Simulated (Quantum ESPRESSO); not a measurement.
## Band-structure run of FeSb2 (part 1 of 3)

- system: FeSb2 (6 atoms in the cell)
- method: Kohn-Sham DFT of a periodic cell, LDA, GBRV 1.5 LDA, spin-polarised (Quantum ESPRESSO 7.5)

The structure derives from an entry of the Crystallography Open Database.

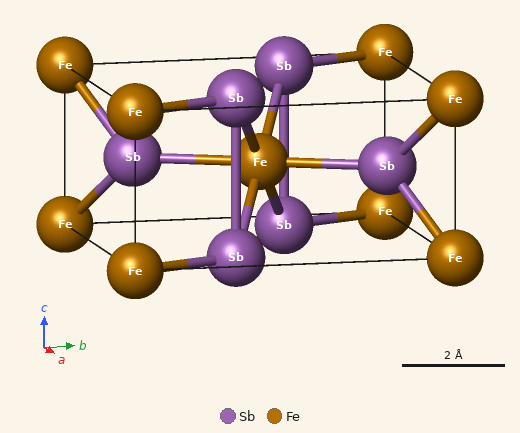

**Figure 1.** The input geometry (ball-and-stick view of the cell of the calculation, seen slightly off an axis). An atom can appear more than once, as a periodic image.

## The input
```
&CONTROL
  calculation = 'scf'
  prefix = 'pwscf'
  outdir = './tmp'
  pseudo_dir = './pseudo'
  tprnfor = .true.
  tstress = .true.
  disk_io = 'low'
/
&SYSTEM
  ibrav = 0
  celldm(1) = 8
  nat = 6
  ntyp = 2
  ecutwfc = 56
  ecutrho = 448
  nbnd = 63
  occupations = 'smearing'
  smearing = 'fd'
  degauss = 0.00367493
  nspin = 2
  starting_magnetization(1) = 0
  starting_magnetization(2) = 0.1875
/
&ELECTRONS
  conv_thr = 1.2d-09
  electron_maxstep = 120
  mixing_beta = 0.3
/
ATOMIC_SPECIES
Sb   121.7600 sb_lda_v1.4.uspp.F.UPF
Fe    55.8450 fe_lda_v1.5.uspp.F.UPF
CELL_PARAMETERS alat
  1.3754844029620   0.0000000000000   0.0000000000000
  0.0000000000000   1.5408354388667   0.0000000000000
  0.0000000000000   0.0000000000000   0.7544731552568
ATOMIC_POSITIONS crystal
Sb     0.3118000000    0.1437000000    0.5000000000
Sb     0.6882000000    0.8563000000    0.5000000000
Sb     0.8118000000    0.3563000000    0.0000000000
Sb     0.1882000000    0.6437000000    0.0000000000
Fe     0.5000000000    0.5000000000    0.5000000000
Fe     0.0000000000    0.0000000000    0.0000000000
K_POINTS automatic
4 3 7 0 0 0
```

## File bands.in
```
&CONTROL
  calculation = 'bands'
  prefix = 'pwscf'
  outdir = './tmp'
  pseudo_dir = './pseudo'
  disk_io = 'low'
  verbosity = 'high'
/
&SYSTEM
  ibrav = 0
  celldm(1) = 8
  nat = 6
  ntyp = 2
  ecutwfc = 56
  ecutrho = 448
  nbnd = 63
  occupations = 'smearing'
  smearing = 'fd'
  degauss = 0.00367493
  nspin = 2
  starting_magnetization(1) = 0
  starting_magnetization(2) = 0.1875
/
&ELECTRONS
  conv_thr = 1d-08
  electron_maxstep = 120
  mixing_beta = 0.3
  diago_full_acc = .true.
  startingwfc = 'random'
/
ATOMIC_SPECIES
Sb   121.7600 sb_lda_v1.4.uspp.F.UPF
Fe    55.8450 fe_lda_v1.5.uspp.F.UPF
CELL_PARAMETERS alat
  1.3754844029620   0.0000000000000   0.0000000000000
  0.0000000000000   1.5408354388667   0.0000000000000
  0.0000000000000   0.0000000000000   0.7544731552568
ATOMIC_POSITIONS crystal
Sb     0.3118000000    0.1437000000    0.5000000000
Sb     0.6882000000    0.8563000000    0.5000000000
Sb     0.8118000000    0.3563000000    0.0000000000
Sb     0.1882000000    0.6437000000    0.0000000000
Fe     0.5000000000    0.5000000000    0.5000000000
Fe     0.0000000000    0.0000000000    0.0000000000
K_POINTS crystal
60
 0.0000000000  0.0000000000  0.0000000000 1
 0.0000000000  0.0000000000  0.0833333333 1
 0.0000000000  0.0000000000  0.1666666667 1
 0.0000000000  0.0000000000  0.2500000000 1
 0.0000000000  0.0000000000  0.3333333333 1
 0.0000000000  0.0000000000  0.4166666667 1
 0.0000000000  0.0000000000  0.5000000000 1
 0.1666666667  0.0000000000  0.5000000000 1
 0.3333333333  0.0000000000  0.5000000000 1
 0.5000000000  0.0000000000  0.5000000000 1
 0.5000000000  0.0000000000  0.4285714286 1
 0.5000000000  0.0000000000  0.3571428571 1
 0.5000000000  0.0000000000  0.2857142857 1
 0.5000000000  0.0000000000  0.2142857143 1
 0.5000000000  0.0000000000  0.1428571429 1
 0.5000000000  0.0000000000  0.0714285714 1
 0.5000000000  0.0000000000  0.0000000000 1
 0.3333333333  0.0000000000  0.0000000000 1
 0.1666666667  0.0000000000  0.0000000000 1
 0.0000000000  0.0000000000  0.0000000000 1
 0.0000000000  0.1666666667  0.0000000000 1
 0.0000000000  0.3333333333  0.0000000000 1
 0.0000000000  0.5000000000  0.0000000000 1
 0.0000000000  0.5000000000  0.0714285714 1
 0.0000000000  0.5000000000  0.1428571429 1
 0.0000000000  0.5000000000  0.2142857143 1
 0.0000000000  0.5000000000  0.2857142857 1
 0.0000000000  0.5000000000  0.3571428571 1
 0.0000000000  0.5000000000  0.4285714286 1
 0.0000000000  0.5000000000  0.5000000000 1
 0.1250000000  0.5000000000  0.5000000000 1
 0.2500000000  0.5000000000  0.5000000000 1
 0.3750000000  0.5000000000  0.5000000000 1
 0.5000000000  0.5000000000  0.5000000000 1
 0.5000000000  0.5000000000  0.4375000000 1
 0.5000000000  0.5000000000  0.3750000000 1
 0.5000000000  0.5000000000  0.3125000000 1
 0.5000000000  0.5000000000  0.2500000000 1
 0.5000000000  0.5000000000  0.1875000000 1
 0.5000000000  0.5000000000  0.1250000000 1
 0.5000000000  0.5000000000  0.0625000000 1
 0.5000000000  0.5000000000  0.0000000000 1
 0.3750000000  0.5000000000  0.0000000000 1
 0.2500000000  0.5000000000  0.0000000000 1
 0.1250000000  0.5000000000  0.0000000000 1
 0.0000000000  0.5000000000  0.0000000000 1
 0.5000000000  0.0000000000  0.0000000000 1
 0.5000000000  0.1250000000  0.0000000000 1
 0.5000000000  0.2500000000  0.0000000000 1
 0.5000000000  0.3750000000  0.0000000000 1
 0.5000000000  0.5000000000  0.0000000000 1
 0.0000000000  0.5000000000  0.5000000000 1
 0.0000000000  0.3333333333  0.5000000000 1
 0.0000000000  0.1666666667  0.5000000000 1
 0.0000000000  0.0000000000  0.5000000000 1
 0.5000000000  0.0000000000  0.5000000000 1
 0.5000000000  0.1250000000  0.5000000000 1
 0.5000000000  0.2500000000  0.5000000000 1
 0.5000000000  0.3750000000  0.5000000000 1
 0.5000000000  0.5000000000  0.5000000000 1
```

Machine: 2 threads of Intel Xeon @ 2.50GHz (Skylake/Cascade Lake), 96 GiB of memory available, shared host.

Run as:
```bash
OMP_NUM_THREADS=1 mpirun -n 2 pw.x -nk 2 -in pw.in > pw.out
OMP_NUM_THREADS=1 mpirun -n 2 pw.x -nk 2 -in bands.in > bands.out
```

## What the program printed
```
This program is part of the open-source Quantum ESPRESSO suite
     for quantum simulation of materials; please cite
         "P. Giannozzi et al., J. Phys.:Condens. Matter 21 395502 (2009);
         "P. Giannozzi et al., J. Phys.:Condens. Matter 29 465901 (2017);
         "P. Giannozzi et al., J. Chem. Phys. 152 154105 (2020);
          URL
     in publications or presentations arising from this work. More details at

     Message from routine setup:
     using ibrav=0 with symmetry is DISCOURAGED, use correct ibrav instead

     K-points division:     npool     =       2
     Subspace diagonalization in iterative solution of the eigenvalue problem:
     a serial algorithm will be used

     G-vector sticks info
     --------------------
     sticks:   dense  smooth     PW     G-vecs:    dense   smooth      PW
     Sum        4821    2423    699               131145    46355    7157

     Using Slab Decomposition

     bravais-lattice index     =            0
     lattice parameter (alat)  =       8.0000  a.u.
     unit-cell volume          =     818.7017 (a.u.)^3
     number of atoms/cell      =            6
     number of atomic types    =            2
     number of electrons       =        92.00
     number of Kohn-Sham states=           63
     kinetic-energy cutoff     =      56.0000  Ry
     charge density cutoff     =     448.0000  Ry
     scf convergence threshold =      1.2E-09
     mixing beta               =       0.3000
     number of iterations used =            8  plain     mixing
     Exchange-correlation=  SLA  PZ   NOGX NOGC
                           (   1   1   0   0   0   0   0)

     celldm(1)=   8.000000  celldm(2)=   0.000000  celldm(3)=   0.000000
     celldm(4)=   0.000000  celldm(5)=   0.000000  celldm(6)=   0.000000

     crystal axes: (cart. coord. in units of alat)
               a(1) = (   1.375484   0.000000   0.000000 )
               a(2) = (   0.000000   1.540835   0.000000 )
               a(3) = (   0.000000   0.000000   0.754473 )

     reciprocal axes: (cart. coord. in units 2 pi/alat)
               b(1) = (  0.727017  0.000000  0.000000 )
               b(2) = (  0.000000  0.648999  0.000000 )
               b(3) = (  0.000000  0.000000  1.325428 )

     PseudoPot. # 1 for Sb read from file:
     sb_lda_v1.4.uspp.F.UPF
     Pseudo is Ultrasoft + core correction, Zval = 15.0
     Generated by new atomic code, or converted to UPF format
     Using radial grid of  891 points,  6 beta functions with:
                l(1) =   0
                l(2) =   0
                l(3) =   1
                l(4) =   1
                l(5) =   2
                l(6) =   2
     Q(r) pseudized with  8 coefficients,  rinner =    1.350   1.350   1.350
                                                       1.350   1.350

     PseudoPot. # 2 for Fe read from file:
     fe_lda_v1.5.uspp.F.UPF
     Pseudo is Ultrasoft + core correction, Zval = 16.0
     Generated by new atomic code, or converted to UPF format
     Using radial grid of  861 points,  6 beta functions with:
                l(1) =   0
                l(2) =   0
                l(3) =   1
                l(4) =   1
                l(5) =   2
                l(6) =   2
     Q(r) pseudized with  8 coefficients,  rinner =    1.000   1.000   1.000
                                                       1.000   1.000

     atomic species   valence    mass     pseudopotential
     Sb               15.00   121.76000     Sb( 1.00)
     Fe               16.00    55.84500     Fe( 1.00)

     Starting magnetic structure
     atomic species   magnetization
     Sb              0.000
     Fe              0.188

      8 Sym. Ops., with inversion, found ( 4 have fractional translation)

   Cartesian axes

     site n.     atom                  positions (alat units)
         1        Sb     tau(   1) = (   0.4288760   0.2214181   0.3772366  )
         2        Sb     tau(   2) = (   0.9466084   1.3194174   0.3772366  )
         3        Sb     tau(   3) = (   1.1166182   0.5489997   0.0000000  )
         4        Sb     tau(   4) = (   0.2588662   0.9918358   0.0000000  )
         5        Fe     tau(   5) = (   0.6877422   0.7704177   0.3772366  )
         6        Fe     tau(   6) = (   0.0000000   0.0000000   0.0000000  )

     number of k points=    24  Fermi-Dirac smearing, width (Ry)=  0.0037
                       cart. coord. in units 2pi/alat
        k(    1) = (   0.0000000   0.0000000   0.0000000), wk =   0.0119048
        k(    2) = (   0.0000000   0.0000000   0.1893469), wk =   0.0238095
        k(    3) = (   0.0000000   0.0000000   0.3786938), wk =   0.0238095
        k(    4) = (   0.0000000   0.0000000   0.5680407), wk =   0.0238095
        k(    5) = (   0.0000000   0.2163329   0.0000000), wk =   0.0238095
        k(    6) = (   0.0000000   0.2163329   0.1893469), wk =   0.0476190
        k(    7) = (   0.0000000   0.2163329   0.3786938), wk =   0.0476190
        k(    8) = (   0.0000000   0.2163329   0.5680407), wk =   0.0476190
        k(    9) = (   0.1817542   0.0000000   0.0000000), wk =   0.0238095
        k(   10) = (   0.1817542   0.0000000   0.1893469), wk =   0.0476190
        k(   11) = (   0.1817542   0.0000000   0.3786938), wk =   0.0476190
        k(   12) = (   0.1817542   0.0000000   0.5680407), wk =   0.0476190
        k(   13) = (   0.1817542   0.2163329   0.0000000), wk =   0.0476190
        k(   14) = (   0.1817542   0.2163329   0.1893469), wk =   0.0952381
        k(   15) = (   0.1817542   0.2163329   0.3786938), wk =   0.0952381
        k(   16) = (   0.1817542   0.2163329   0.5680407), wk =   0.0952381
        k(   17) = (  -0.3635083   0.0000000   0.0000000), wk =   0.0119048
        k(   18) = (  -0.3635083   0.0000000   0.1893469), wk =   0.0238095
        k(   19) = (  -0.3635083   0.0000000   0.3786938), wk =   0.0238095
        k(   20) = (  -0.3635083   0.0000000   0.5680407), wk =   0.0238095
        k(   21) = (  -0.3635083   0.2163329   0.0000000), wk =   0.0238095
        k(   22) = (  -0.3635083   0.2163329   0.1893469), wk =   0.0476190
        k(   23) = (  -0.3635083   0.2163329   0.3786938), wk =   0.0476190
        k(   24) = (  -0.3635083   0.2163329   0.5680407), wk =   0.0476190

     Dense  grid:   131145 G-vectors     FFT dimensions: (  80,  90,  48)

     Smooth grid:    46355 G-vectors     FFT dimensions: (  54,  60,  30)

     Check: negative core charge=   -0.000010
     Generating pointlists ...
     new r_m :   0.2504 (alat units)  2.0030 (a.u.) for type    1
     new r_m :   0.2504 (alat units)  2.0030 (a.u.) for type    2

     Initial potential from superposition of free atoms

     starting charge      85.9999, renormalised to      92.0000
     Starting wfcs are   62 randomized atomic wfcs +    1 random wfcs

     Self-consistent Calculation

     iteration #  1     ecut=    56.00 Ry     beta= 0.30
     Davidson diagonalization with overlap
     ethr =  1.00E-02,  avg # of iterations =  6.4

     total energy              =   -1236.34781018 Ry
     estimated scf accuracy    <      12.32351503 Ry

     total magnetization       =     2.50 Bohr mag/cell
     absolute magnetization    =     3.97 Bohr mag/cell

     iteration #  2     ecut=    56.00 Ry     beta= 0.30
     Davidson diagonalization with overlap
     ethr =  1.00E-02,  avg # of iterations =  2.9

     total energy              =   -1237.32616384 Ry
     estimated scf accuracy    <      20.94447026 Ry

     total magnetization       =     0.31 Bohr mag/cell
     absolute magnetization    =     0.61 Bohr mag/cell

     iteration #  3     ecut=    56.00 Ry     beta= 0.30
     Davidson diagonalization with overlap
     ethr =  1.00E-02,  avg # of iterations =  2.0

     total energy              =   -1238.77458469 Ry
     estimated scf accuracy    <       0.88268262 Ry

     total magnetization       =     2.19 Bohr mag/cell
     absolute magnetization    =     3.80 Bohr mag/cell

     iteration #  4     ecut=    56.00 Ry     beta= 0.30
     Davidson diagonalization with overlap
     ethr =  9.59E-04,  avg # of iterations =  2.0

     total energy              =   -1238.91995365 Ry
     estimated scf accuracy    <       0.02782382 Ry

     total magnetization       =     1.96 Bohr mag/cell
     absolute magnetization    =     3.38 Bohr mag/cell

     iteration #  5     ecut=    56.00 Ry     beta= 0.30
     Davidson diagonalization with overlap
     ethr =  3.02E-05,  avg # of iterations =  5.4

     total energy              =   -1238.92407441 Ry
     estimated scf accuracy    <       0.00959499 Ry

     total magnetization       =     1.89 Bohr mag/cell
     absolute magnetization    =     3.17 Bohr mag/cell

     iteration #  6     ecut=    56.00 Ry     beta= 0.30
     Davidson diagonalization with overlap
     ethr =  1.04E-05,  avg # of iterations =  2.4

     total energy              =   -1238.92614244 Ry
     estimated scf accuracy    <       0.00491072 Ry

     total magnetization       =     1.77 Bohr mag/cell
     absolute magnetization    =     2.87 Bohr mag/cell

     iteration #  7     ecut=    56.00 Ry     beta= 0.30
     Davidson diagonalization with overlap
     ethr =  5.34E-06,  avg # of iterations =  2.1

     total energy              =   -1238.92679751 Ry
     estimated scf accuracy    <       0.00348535 Ry

     total magnetization       =     1.65 Bohr mag/cell
     absolute magnetization    =     2.62 Bohr mag/cell

     iteration #  8     ecut=    56.00 Ry     beta= 0.30
     Davidson diagonalization with overlap
     c_bands:  1 eigenvalues not converged
     ethr =  3.79E-06,  avg # of iterations =  3.0

     total energy              =   -1238.92842859 Ry
     estimated scf accuracy    <       0.02008047 Ry

     total magnetization       =     1.49 Bohr mag/cell
     absolute magnetization    =     2.30 Bohr mag/cell

     iteration #  9     ecut=    56.00 Ry     beta= 0.30
     Davidson diagonalization with overlap
     ethr =  3.79E-06,  avg # of iterations =  1.5

     total energy              =   -1238.92910496 Ry
     estimated scf accuracy    <       0.00454468 Ry

     total magnetization       =     1.35 Bohr mag/cell
     absolute magnetization    =     2.10 Bohr mag/cell

     iteration # 10     ecut=    56.00 Ry     beta= 0.30
     Davidson diagonalization with overlap
     ethr =  3.79E-06,  avg # of iterations =  1.0

     total energy              =   -1238.92824393 Ry
     estimated scf accuracy    <       0.00393753 Ry

     total magnetization       =     1.38 Bohr mag/cell
     absolute magnetization    =     2.13 Bohr mag/cell

[... 70 further cycles ...]
     iteration # 81     ecut=    56.00 Ry     beta= 0.30
     Davidson diagonalization with overlap
     ethr =  2.70E-08,  avg # of iterations =  1.0

     total energy              =   -1238.93341667 Ry
     estimated scf accuracy    <       0.00002364 Ry

     total magnetization       =     0.03 Bohr mag/cell
     absolute magnetization    =     0.06 Bohr mag/cell

     iteration # 82     ecut=    56.00 Ry     beta= 0.30
     Davidson diagonalization with overlap
     ethr =  2.57E-08,  avg # of iterations =  1.0

     total energy              =   -1238.93341151 Ry
     estimated scf accuracy    <       0.00001218 Ry

     total magnetization       =     0.02 Bohr mag/cell
     absolute magnetization    =     0.04 Bohr mag/cell

     iteration # 83     ecut=    56.00 Ry     beta= 0.30
     Davidson diagonalization with overlap
     ethr =  1.32E-08,  avg # of iterations =  2.0

     total energy              =   -1238.93342085 Ry
     estimated scf accuracy    <       0.00000213 Ry

     total magnetization       =     0.00 Bohr mag/cell
     absolute magnetization    =     0.01 Bohr mag/cell

     iteration # 84     ecut=    56.00 Ry     beta= 0.30
     Davidson diagonalization with overlap
     ethr =  2.32E-09,  avg # of iterations =  1.5

     total energy              =   -1238.93342134 Ry
     estimated scf accuracy    <       0.00000111 Ry

     total magnetization       =     0.00 Bohr mag/cell
     absolute magnetization    =     0.01 Bohr mag/cell

     iteration # 85     ecut=    56.00 Ry     beta= 0.30
     Davidson diagonalization with overlap
     ethr =  1.21E-09,  avg # of iterations =  1.3

     total energy              =   -1238.93342111 Ry
     estimated scf accuracy    <       0.00000015 Ry

     total magnetization       =     0.00 Bohr mag/cell
     absolute magnetization    =     0.01 Bohr mag/cell

     iteration # 86     ecut=    56.00 Ry     beta= 0.30
     Davidson diagonalization with overlap
     ethr =  1.60E-10,  avg # of iterations =  3.0

     total energy              =   -1238.93342166 Ry
     estimated scf accuracy    <       0.00000008 Ry

     total magnetization       =    -0.00 Bohr mag/cell
     absolute magnetization    =     0.00 Bohr mag/cell

     iteration # 87     ecut=    56.00 Ry     beta= 0.30
     Davidson diagonalization with overlap
     ethr =  9.17E-11,  avg # of iterations =  2.1

     total energy              =   -1238.93342173 Ry
     estimated scf accuracy    <          9.0E-09 Ry

     total magnetization       =     0.00 Bohr mag/cell
     absolute magnetization    =     0.00 Bohr mag/cell

     iteration # 88     ecut=    56.00 Ry     beta= 0.30
     Davidson diagonalization with overlap
     ethr =  9.78E-12,  avg # of iterations =  2.3

     total energy              =   -1238.93342175 Ry
     estimated scf accuracy    <          2.5E-09 Ry

     total magnetization       =    -0.00 Bohr mag/cell
     absolute magnetization    =     0.00 Bohr mag/cell
```

Run time: the LDA band structure behind this (6 atoms in its input) needed 31 min of wall time on 2 MPI ranks of Intel Xeon Platinum 8259CL (Skylake/Cascade Lake). The machine was shared with other jobs, which can slow a run.
